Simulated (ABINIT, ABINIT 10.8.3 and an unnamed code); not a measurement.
## Do two plane-wave codes agree on CO2 (P4_2/mnm)?

Wanted: a cross-check of GW on CO2 (P4_2/mnm) between programs and kinds of potentials.

Main program and level: ABINIT 10.8.3 and the unnamed code; LDA and many-body steps on it, plane waves.

### Step 1. The starting structure

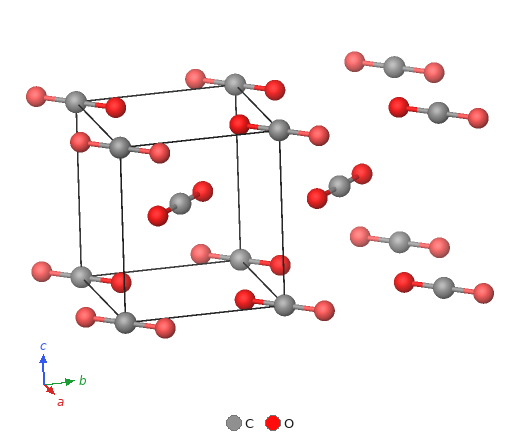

The starting structure, seen slightly off an axis (carbon grey, oxygen red). 1×2×1 cells are drawn. Some periodic images of atoms are drawn too.

The cell and positions are those that the Materials Project relaxed with its own functionals (PBE, PBE+U or r2SCAN), kept fixed.

### Step 2. Empty states on the mesh, 2×2×2 mesh, 166 bands

This step: ABINIT 10.8.3; DFT, LDA, plane waves, norm-conserving pseudopotentials.

The sums over transitions need many empty states on a uniform mesh; this step solves for them.

run.abi

```
acell 3*1.0 Angstrom
rprim 
  4.227212790000 0.000000000000 0.000000000000
  0.000000000000 4.227212790000 0.000000000000
  0.000000000000 0.000000000000 4.687771590000
ntypat 2
znucl 6 8
natom 6
typat 1 1 2 2 2 2
xred 
  0.500000000000 0.500000000000 0.500000000000
  0.000000000000 0.000000000000 0.000000000000
  0.304826860000 0.695173140000 0.500000000000
  0.695173140000 0.304826860000 0.500000000000
  0.195173140000 0.195173140000 0.000000000000
  0.804826860000 0.804826860000 0.000000000000
pp_dirpath "pseudos"
pseudos "C.upf, O.upf"
ecut 37
ngkpt 2 2 2
nshiftk 1
shiftk 0 0 0
kptopt 1
chksymbreak 0
iscf -2
irdden 1
istwfk *1
nband 166
nbdbuf 14
tolwfr 1e-09
nstep 60
prtvol 0
indata_prefix "in"
outdata_prefix "out"
tmpdata_prefix "tmp"
```

Launch:

```console
$ OMP_NUM_THREADS=1 mpirun -n 4 abinit run.abi > log
```

Numbers of over 12 decimals in the logs are rounded to 6 here.

What it wrote:

```text
.Version 10.8.3 of ABINIT. v10.8.2 released Aug 2026.

 Symmetries : space group P4_2/m n m (#136); Bravais tP (primitive tetrag.)
[... echo of the input left out ...]
== DATASET  1 ==================================================================
-   mpi_nproc: 4, omp_nthreads: 1 (-1 if OMP is not activated)

--- !DatasetInfo
iteration_state: {dtset: 1, }
dimensions: {natom: 6, nkpt: 6, mband: 166, nsppol: 1, nspinor: 1, nspden: 1, mpw: 6088, }
cutoff_energies: {ecut:  37.0, pawecutdg:  -1.0, }
[...]
2.62740    2.64346    2.65171    2.66574    2.66796    2.67507    2.68829    2.68829
   2.69934    2.81110    2.81110    2.86666    2.87318    2.87325    2.89562    2.89618
   2.89687    2.91556    2.91650    2.91724    2.92102    2.93347
 prteigrs : prtvol=0 or 1, do not print more k-points.

== END DATASET(S) ==============================================================
================================================================================

 -outvars: echo values of variables after computation  --------
            nband         166
             nkpt           6
          spgroup         136
 [... the other variables as echoed above ...]

 Calculation completed.
```

Wall time 62 s (4 MPI ranks of Arm Neoverse V2, shared host); peak memory 0.39 GiB.

This step gave:

```yaml
gap: 6.325 eV
k_of_the_valence_top: 0.5, 0.5, 0.5
k_of_the_conduction_bottom: 0, 0, 0
least_direct_gap: 6.811 eV
k_points_computed: 6
lowest_point_of_the_top_converged_band_above_the_valence_top: 76.5949 eV
```

On this mesh the gap is 6.325 eV.

The density comes from a self-consistent run that is not shown.

### Step 3. Screening, 2×2×2 mesh, 71 bands, screening to 114.3 eV

The RPA dielectric matrix is built and inverted for each q.

This step: RPA screening on LDA, plane waves, norm-conserving pseudopotentials.

run.abi, as its differences from that of step 2:

```diff
@@ -24,10 +24,11 @@
 chksymbreak 0
-iscf -2
-irdden 1
 istwfk *1
-nband 166
-nbdbuf 14
-tolwfr 1e-09
-nstep 60
-prtvol 0
+occopt 1
+irdwfk 1
+optdriver 3
+nband 71
+ecuteps 4.2
+inclvkb 2
+awtr 1
+symchi 1
 indata_prefix "in"
```

What it wrote:

```text
.Version 10.8.3 of ABINIT. v10.8.2 released Aug 2026.

 Symmetries : space group P4_2/m n m (#136); Bravais tP (primitive tetrag.)
[... echo of the input left out ...]
== DATASET  1 ==================================================================
-   mpi_nproc: 4, omp_nthreads: 1 (-1 if OMP is not activated)

--- !DatasetInfo
iteration_state: {dtset: 1, }
dimensions: {natom: 6, nkpt: 6, mband: 71, nsppol: 1, nspinor: 1, nspden: 1, mpw: 6088, }
cutoff_energies: {ecut:  37.0, pawecutdg:  -1.0, }
electrons: {nelect:   3.20000000E+01, charge:   0.00000000E+00, occopt:   1.00000000E+00, tsmear:   1.00000000E-02, }

 SCREENING: Calculation of the susceptibility and dielectric matrices

 Based on a program developped by R.W. Godby, V. Olevano, G. Onida, and L. Reining.
 Incorporated in ABINIT by V. Olevano, G.-M. Rignanese, and M. Torrent.
.Using double precision arithmetic ; gwpc =  8

[... cell and pseudopotentials left out ...]
--------------------------------------------------------------------------------

 ==== K-mesh for the wavefunctions ====
 Number of points in the irreducible wedge :     6
[... list of points left out ...]
 Together with 16 symmetry operations and time-reversal symmetry
 yields     8 points in the full Brillouin Zone.

 ==== Q-mesh for the screening function ====
 Number of points in the irreducible wedge :     6
[... list of points left out ...]
 Together with 16 symmetry operations and time-reversal symmetry
 yields     8 points in the full Brillouin Zone.

 setmesh: FFT mesh size selected  =    30x   30x   36
          total number of points  =        32400

 vcoul_init : cutoff-mode = AUXILIARY_FUNCTION
 q-points for optical limit:   1
     1)      0.000010    0.000020    0.000030

- screening: taking advantage of time-reversal symmetry
- Maximum band index for partially occupied states nbvw = 16
- Remaining bands to be divided among processors   nbcw = 55
- Number of bands treated by each node ~13

 Number of electrons calculated from density =   32.0000; Expected =   32.0000
 average of density, n =  0.056608
 r_s =    1.6156
 omega_plasma =   22.9506 [eV]

 calculating chi0 at frequencies [eV] :
  1    0.000000E+00    0.000000E+00
  2    0.000000E+00    2.295065E+01

--------------------------------------------------------------------------------
  q-point number  1        q = ( 0.000000, 0.000000, 0.000000) [r.l.u.]
--------------------------------------------------------------------------------
[... chi0 elements left out ...]
 For q-point:  0.000010 0.000020 0.000030
  dielectric constant =   1.8751
  dielectric constant without local fields =   2.2716

  Average fulfillment of the sum rule on Im[epsilon] for q-point    1 :     43.59  [%]
[... wings left out ...]
  q-point number  2        q = ( 0.500000, 0.000000, 0.000000) [r.l.u.]
--------------------------------------------------------------------------------
[... chi0 elements left out ...]
  Average fulfillment of the sum rule on Im[epsilon] for q-point    2 :     53.06  [%]

 [... 4 further q-points ...]
```

Elapsed: 9.6 s, on 4 MPI ranks; peak memory 0.86 GiB.

Numbers from this step:

```yaml
eps_infinity_with_local_fields_on_this_mesh_along_the_program_s_q_direction: 1.875
the_same_without_local_fields: 2.272
plasma_frequency: 22.95 eV
plane_waves_in_the_screening_matrix: 237
```

Local fields lower ε∞ by 17 %. On a Γ-centred mesh this coarse the value itself is usually too large, while a short band sum pulls it down.

### Step 4. ABINIT, norm-conserving, Godby-Needs plasmon pole

The self-energy is evaluated for the states that the input lists, and the levels follow from it, in one-shot runs by the linearised quasiparticle equation.

This step: G0W0 on LDA, plane waves, norm-conserving pseudopotentials.

run.abi, as its differences from that of step 3:

```diff
@@ -27,8 +27,17 @@
 irdwfk 1
-optdriver 3
+optdriver 4
 nband 71
+gwcalctyp 0
+ecutsigx 37
+symsigma 1
+nkptgw 2
+kptgw 
+  0.5000000000 0.5000000000 0.5000000000
+  0.0000000000 0.0000000000 0.0000000000
+bdgw 
+  15 18
+  15 18
 ecuteps 4.2
-inclvkb 2
-awtr 1
-symchi 1
+irdscr 1
+ppmodel 1
 indata_prefix "in"
```

What it wrote:

```text
.Version 10.8.3 of ABINIT. v10.8.2 released Aug 2026.

 Symmetries : space group P4_2/m n m (#136); Bravais tP (primitive tetrag.)
[... echo of the input left out ...]
== DATASET  1 ==================================================================
-   mpi_nproc: 4, omp_nthreads: 1 (-1 if OMP is not activated)

--- !DatasetInfo
iteration_state: {dtset: 1, }
dimensions: {natom: 6, nkpt: 6, mband: 71, nsppol: 1, nspinor: 1, nspden: 1, mpw: 6088, }
cutoff_energies: {ecut:  37.0, pawecutdg:  -1.0, }
electrons: {nelect:   3.20000000E+01, charge:   0.00000000E+00, occopt:   1.00000000E+00, tsmear:   1.00000000E-02, }

 SIGMA: Calculation of the GW corrections

 Based on a program developped by R.W. Godby, V. Olevano, G. Onida, and L. Reining.
 Incorporated in ABINIT by V. Olevano, G.-M. Rignanese, and M. Torrent.
.Using double precision arithmetic ; gwpc =  8

[... cell and pseudopotentials left out ...]
--------------------------------------------------------------------------------

 ==== K-mesh for the wavefunctions ====
 Number of points in the irreducible wedge :     6
[... list of points left out ...]
 Together with 16 symmetry operations and time-reversal symmetry
 yields     8 points in the full Brillouin Zone.

 ==== Q-mesh for screening function ====
 Number of points in the irreducible wedge :     6
[... list of points left out ...]
 Together with 16 symmetry operations and time-reversal symmetry
 yields     8 points in the full Brillouin Zone.

 vcoul_init : cutoff-mode = AUXILIARY_FUNCTION
 q-points for optical limit:   1
     1)      0.000010    0.000020    0.000030
 setmesh: FFT mesh size selected  =    48x   48x   54
          total number of points  =       124416

 Number of electrons calculated from density =   32.0000; Expected =   32.0000
 average of density, n =  0.056608
 r_s =    1.6156
 omega_plasma =   22.9506 [eV]

 === KS Band Gaps ===
  >>>> For spin  1
   Minimum direct gap =   6.8109 [eV], located at k-point      :   0.0000  0.0000  0.0000
   Fundamental gap    =   6.3247 [eV], Top of valence bands at :   0.5000  0.5000  0.5000
                                       Bottom of conduction at :   0.0000  0.0000  0.0000
 SIGMA fundamental parameters:
 PLASMON POLE MODEL  1
 number of plane-waves for SigmaX                 6085
 number of plane-waves for SigmaC and W            237
 number of plane-waves for wavefunctions          6085
 number of bands                                    71
 number of independent spin polarizations            1
 number of spinorial components                      1
 number of k-points in IBZ                           6
 number of q-points in IBZ                           6
 number of symmetry operations                      16
 number of k-points in BZ                            8
 number of q-points in BZ                            8
 number of frequencies for dSigma/dE                 9
 frequency step for dSigma/dE [eV]                0.25
 number of omega for Sigma on real axis              0
 max omega for Sigma on real axis  [eV]           0.00
 zcut for avoiding poles [eV]                     0.10

 EPSILON^-1 parameters (SCR file):
 dimension of the eps^-1 matrix on file            237
 dimension of the eps^-1 matrix used               237
 number of plane-waves for wavefunctions          6085
 number of bands                                    71
 number of q-points in IBZ                           6
 number of frequencies                               2
 number of real frequencies                          1
 number of imag frequencies                          1

 matrix elements of self-energy operator (all in [eV])

 Perturbative Calculation

--- !SelfEnergy_ee
iteration_state: {dtset: 1, }
kpoint     : [   0.500,    0.500,    0.500, ]
spin       : 1
KS_gap     :    7.549
QP_gap     :   12.671
Delta_QP_KS:    5.122
data: !SigmaeeData |
     Band     E0 <VxcDFT>   SigX SigC(E0)      Z dSigC/dE  Sig(E)    E-E0       E
       15  -3.443 -19.940 -25.029   3.209   0.827  -0.209 -21.495  -1.555  -4.998
       16  -3.443 -19.940 -25.029   3.209   0.827  -0.209 -21.495  -1.555  -4.998
       17   4.107 -15.387  -9.238  -1.989   0.857  -0.166 -11.820   3.567   7.674
       18   4.107 -15.387  -9.238  -1.989   0.857  -0.166 -11.820   3.567   7.674

--- !SelfEnergy_ee
iteration_state: {dtset: 1, }
kpoint     : [   0.000,    0.000,    0.000, ]
spin       : 1
KS_gap     :    6.811
QP_gap     :   10.692
Delta_QP_KS:    3.881
data: !SigmaeeData |
     Band     E0 <VxcDFT>   SigX SigC(E0)      Z dSigC/dE  Sig(E)    E-E0       E
       15  -3.929 -19.297 -24.471   3.216   0.829  -0.207 -20.920  -1.622  -5.551
       16  -3.929 -19.297 -24.471   3.216   0.829  -0.207 -20.920  -1.622  -5.551
       17   2.882 -10.698  -5.594  -2.556   0.887  -0.128  -8.439   2.259   5.140
       18   3.900 -16.175 -10.078  -1.743   0.853  -0.173 -12.463   3.712   7.612

== END DATASET(S) ==============================================================
================================================================================

 -outvars: echo values of variables after computation  --------
           etotal      0.0000000000E+00
            nband          71
             nkpt           6
          spgroup         136
 [... the other variables as echoed above ...]

 Calculation completed.
```

The job ended after 4.1 s (4 MPI ranks; peak memory 0.65 GiB).

Numbers from this step:

* G0W0 gap on the points computed: 10.14 eV
* starting gap on the mesh: 6.325 eV
* k of the valence top: 0.5, 0.5, 0.5
* k of the conduction bottom: 0, 0, 0
* Z at the valence top: 0.827
* Z at the conduction bottom: 0.887
* least direct G0W0 gap on the computed points: 10.69 eV

The gap on the mesh goes from 6.32 eV to 10.14 eV, a correction of +3.81 eV.

### Step 5. Screening, 2×2×2 mesh, 71 bands, screening to 114.3 eV

This step: RPA screening on LDA, plane waves, norm-conserving pseudopotentials.

run.abi, as its differences from that of step 4:

```diff
@@ -27,17 +27,14 @@
 irdwfk 1
-optdriver 4
+optdriver 3
 nband 71
-gwcalctyp 0
-ecutsigx 37
-symsigma 1
-nkptgw 2
-kptgw 
-  0.5000000000 0.5000000000 0.5000000000
-  0.0000000000 0.0000000000 0.0000000000
-bdgw 
-  15 18
-  15 18
 ecuteps 4.2
-irdscr 1
-ppmodel 1
+inclvkb 2
+awtr 1
+symchi 1
+gwcalctyp 2
+nfreqre 16
+freqremax 40 eV
+nfreqim 8
+spmeth 1
+nomegasf 120
 indata_prefix "in"
```

What it wrote:

```text
.Version 10.8.3 of ABINIT. v10.8.2 released Aug 2026.

 Symmetries : space group P4_2/m n m (#136); Bravais tP (primitive tetrag.)
[... echo of the input left out ...]
== DATASET  1 ==================================================================
-   mpi_nproc: 4, omp_nthreads: 1 (-1 if OMP is not activated)

--- !DatasetInfo
iteration_state: {dtset: 1, }
dimensions: {natom: 6, nkpt: 6, mband: 71, nsppol: 1, nspinor: 1, nspden: 1, mpw: 6088, }
cutoff_energies: {ecut:  37.0, pawecutdg:  -1.0, }
electrons: {nelect:   3.20000000E+01, charge:   0.00000000E+00, occopt:   1.00000000E+00, tsmear:   1.00000000E-02, }

 SCREENING: Calculation of the susceptibility and dielectric matrices

 Based on a program developped by R.W. Godby, V. Olevano, G. Onida, and L. Reining.
 Incorporated in ABINIT by V. Olevano, G.-M. Rignanese, and M. Torrent.
.Using double precision arithmetic ; gwpc =  8

[... cell and pseudopotentials left out ...]
--------------------------------------------------------------------------------

 ==== K-mesh for the wavefunctions ====
 Number of points in the irreducible wedge :     6
[... list of points left out ...]
 Together with 16 symmetry operations and time-reversal symmetry
 yields     8 points in the full Brillouin Zone.

 ==== Q-mesh for the screening function ====
 Number of points in the irreducible wedge :     6
[... list of points left out ...]
 Together with 16 symmetry operations and time-reversal symmetry
 yields     8 points in the full Brillouin Zone.

 setmesh: FFT mesh size selected  =    30x   30x   36
          total number of points  =        32400

 vcoul_init : cutoff-mode = AUXILIARY_FUNCTION
 q-points for optical limit:   1
     1)      0.000010    0.000020    0.000030

- screening: taking advantage of time-reversal symmetry
- Maximum band index for partially occupied states nbvw = 16
- Remaining bands to be divided among processors   nbcw = 55
- Number of bands treated by each node ~13

 Number of electrons calculated from density =   32.0000; Expected =   32.0000
 average of density, n =  0.056608
 r_s =    1.6156
 omega_plasma =   22.9506 [eV]

 calculating chi0 at frequencies [eV] :
  1    0.000000E+00    0.000000E+00
  2    2.666667E+00    0.000000E+00
  3    5.333333E+00    0.000000E+00
[...]
23    0.000000E+00    5.845131E+01
 24    0.000000E+00    8.230008E+01

--------------------------------------------------------------------------------
  q-point number  1        q = ( 0.000000, 0.000000, 0.000000) [r.l.u.]
--------------------------------------------------------------------------------
[... chi0 elements left out ...]
  [... further frequencies ...]

 No. of calculated frequencies >  15, stop printing
 For q-point:  0.000010 0.000020 0.000030
  dielectric constant =   1.8755
  dielectric constant without local fields =   2.2724

  Average fulfillment of the sum rule on Im[epsilon] for q-point    1 :     43.59  [%]
[... wings left out ...]
  q-point number  2        q = ( 0.500000, 0.000000, 0.000000) [r.l.u.]
--------------------------------------------------------------------------------
[... chi0 elements left out ...]
  [... further frequencies ...]

 No. of calculated frequencies >  15, stop printing
  Average fulfillment of the sum rule on Im[epsilon] for q-point    2 :     53.07  [%]

 [... 4 further q-points ...]
```

The job ended after 12 s (4 MPI ranks; peak memory 1.1 GiB; 49 s of CPU time).

This step gave:

- ε∞ with local fields, on this mesh, along the program's q direction: 1.875
- the same without local fields: 2.272
- plasma frequency: 22.95 eV
- plane waves in the screening matrix: 237

(Continued in part 2 of 2.)

[Paths, hosts, dates, memory and timing lines, banners, echoed tables and standing remarks are left out of the program output.]

[Logs are printed without paths, hosts, clocks, repeated set-up lines and the standing remarks that a program may print on its own settings, such as how far it seeks lower states.]

[Runs of the session that timed out or met a known fault of the program may be left out.]

[Hosts, paths, dates, database ids (printed as entryN), source tags and the programs' standing remarks are cut or masked in the printed files.]

[G0W0 gaps are taken among the corrected bands and points alone; a level outside them can change the order at an edge.]

[Where the unnamed code stands beside ABINIT at settings called matched, ABINIT's density can come from a denser mesh and the files from another edition; pairs whose starting gaps differed by over 0.03 eV were left out, so agreement reads better than it is.]
